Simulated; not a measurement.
# Atoms in CdPS₃

CdPS₃ (space group C2/m, No. 12), a = 6.099 Å, b = 10.573 Å, c = 6.603 Å and β = 107.8°. The picture shows the structure after relaxing cell and atoms with PBEsol with D3(BJ) dispersion.

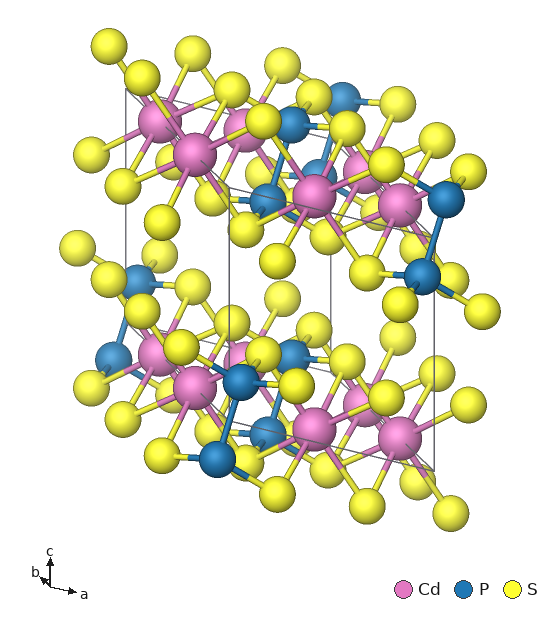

The frame is the conventional cell. Atoms beyond the cell are drawn where they complete the neighbours of those inside.

## Exercises

1. By how many S atoms is Cd surrounded, and in which shape?
2. By how many P or S atoms is P surrounded, and in which shape?
3. And seen from S: to which atoms is it bound?

## Answers

1. Six S, at the corners of a distorted octahedron, 2.67–2.69 Å away.
2. Three S and one P, at the corners of a distorted tetrahedron, three at 2.03 Å and one at 2.24 Å.
3. To two Cd and one P.

Measured cost: 62 s on 4 threads of AMD EPYC (Zen 3), shared host (cell relaxation, PBEsol+D3(BJ), CdPS3, 10 atoms, k-mesh 6×6×4, cutoff 420 eV).
